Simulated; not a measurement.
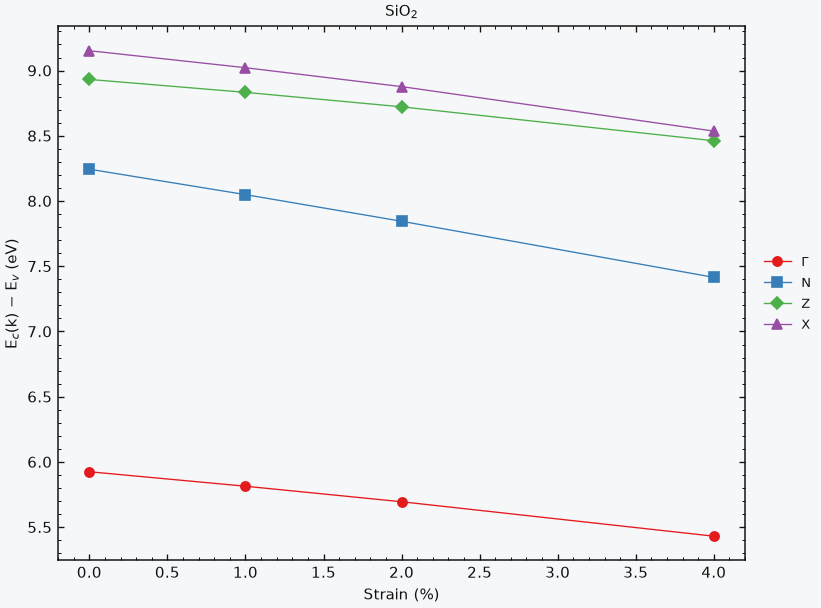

Lowest conduction level at each named k point, counted from the valence-band top at Γ.

System: SiO₂, space group I-42d, 6 atoms in the primitive cell; unstrained, a = 4.955 Å, c = 7.311 Å (tetragonal axes). The cell is strained along x and y by the value listed, with the other lengths fixed. The atoms keep their fractional positions. Level of theory: PBE, built-in PAW, no spin polarisation, no spin-orbit coupling, 6×6×6 k mesh, 420 eV cutoff.

How does each level move from 0 % to +4 %?

Answer. Γ falls by 0.49 eV, N falls by 0.82 eV, Z falls by 0.47 eV and X falls by 0.61 eV.

Which of these conduction levels is lowest, and does that change?

Answer. The lowest is the one at Γ, over the whole range, so among these points the gap stays direct.

The values:
| strain | Γ (eV) | N (eV) | Z (eV) | X (eV) | gap on the mesh (eV) |
| --- | --- | --- | --- | --- | --- |
| 0 % | 5.92 | 8.24 | 8.93 | 9.15 | 5.92 |
| +1 % | 5.81 | 8.05 | 8.83 | 9.02 | 5.81 |
| +2 % | 5.70 | 7.85 | 8.72 | 8.88 | 5.69 |
| +4 % | 5.43 | 7.42 | 8.46 | 8.54 | 5.43 |

LDA, GGA and most meta-GGA functionals understate gaps. The cell comes from a database of computed structures, and whether it is the stable form of this composition wasn't checked.

Time and hardware: 4 timed runs behind this (PBE single point; inputs of 6 atoms) needed 2.2 to 3.1 s of wall time each, on 2 threads of Arm Neoverse V2. Launch command: `dft run input.yaml --threads 2 --pin off --max-ram 5632MiB --backend cpu --events-out ev --progress --plain --runs-dir out`. The hosts were shared, and the program was a development build.
